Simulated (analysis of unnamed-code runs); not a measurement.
# Gap states of V_Bi in a monolayer of BiS₂

A Bi vacancy (V_Bi) in a single layer of BiS₂, cut from the C2/m crystal, in a cell of 36 atoms before the defect (PBEsol). Dots mark filled levels, one electron each.

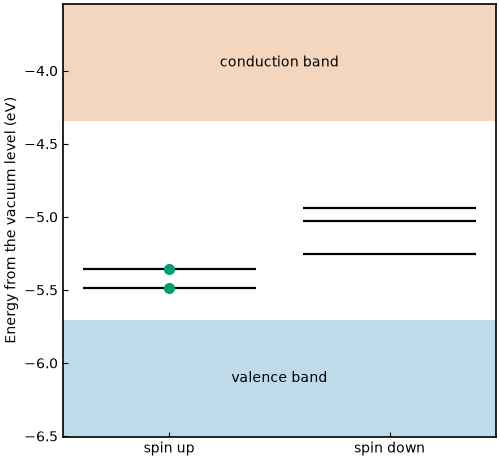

The host's gap runs from 5.70 to 4.34 eV below the vacuum, so it is 1.36 eV wide. Gaps by PBEsol fall short of measured ones as a rule, and spin–orbit coupling, left out here, shifts the band edges too. More than 0.15 eV from its edges the defect has two filled levels, 0.22 eV (spin up) and 0.35 eV (spin up) above the valence edge, and three empty ones, 0.45 eV (spin down), 0.68 eV (spin down) and 0.77 eV (spin down) above the valence edge. With a total moment of 3 μB the two spins have different levels. The neutral defect costs 3.76 eV under Bi-rich and 3.06 eV under S-rich conditions. Only a total moment of 3 μB was run, so a state with another moment may lie lower. The layer was cut from the bulk crystal; whether it can stand alone isn't tested. These are one-particle levels of the neutral defect at the zone centre; they show where charge could go, not at which Fermi level the charge changes.

Values given without a source come from calculations.

Measured cost of this study's runs, whether or not they are used above (cutoff 420 eV), all on 4 threads of Intel Xeon 6975P-C (Granite Rapids), shared host:

| run | level | formula | atoms | k-mesh | wall time |
| --- | --- | --- | --- | --- | --- |
| cell relaxation | PBEsol | BiS2 | 6 | 9×9×1 | 86 s |
| SCF | PBEsol | BiS2 | 36 | 2×1×1 | 8.7 s |
| relaxation of atoms | PBEsol | BiS2 | 36 | 2×1×1 | 40 s |
| SCF and bands | PBEsol | BiS2 | 6 | 4×3×1 | 14 s |
| relaxation of atoms | PBEsol, spin-polarised | Bi11S24 | 35 | 2×1×1 | 12 min |
| SCF | PBEsol, spin-polarised | Bi11S24 | 35 | 2×1×1 | 2.2 min |
